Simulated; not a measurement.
# Where the states of HfS₃ lie

HfS₃ (space group P2₁/m, No. 11); a = 5.134 Å, b = 3.599 Å, c = 9.169 Å and β = 97.6°. Computed with LDA (a plane-wave cutoff of 420 eV and 6 × 8 × 4 k-points); the density of states was taken on 8 × 12 × 6 k-points. The curves are smoothed (Gaussian, σ = 0.1 eV). Zero is the top of the valence band.

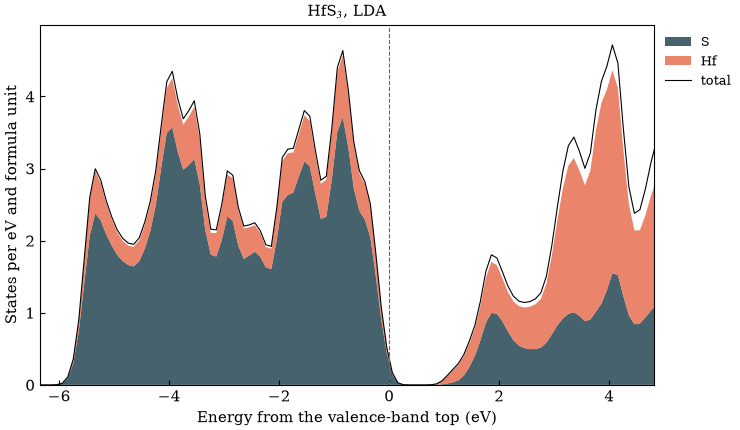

At the top of the valence band, within 1 eV of its edge, the states are mainly S 3p (80 %) with Hf 5d (17 %). The gap is 0.9 eV wide. The highest peak of filled states in the plot, at about −0.8 eV, is mostly S 3p (79 %) with Hf 5d (18 %).

LDA as a rule gives too small a gap. Spin–orbit coupling is left out; with Hf it would split and shift some states.

Cost of the run (SCF, fields at the nuclei and DOS, LDA, HfS3, 8 atoms, k-mesh 6×8×4, cutoff 420 eV, dense mesh 8×12×6): 17 s of wall time on 4 threads of Intel Xeon Gold 6455B (Sapphire Rapids), shared host.
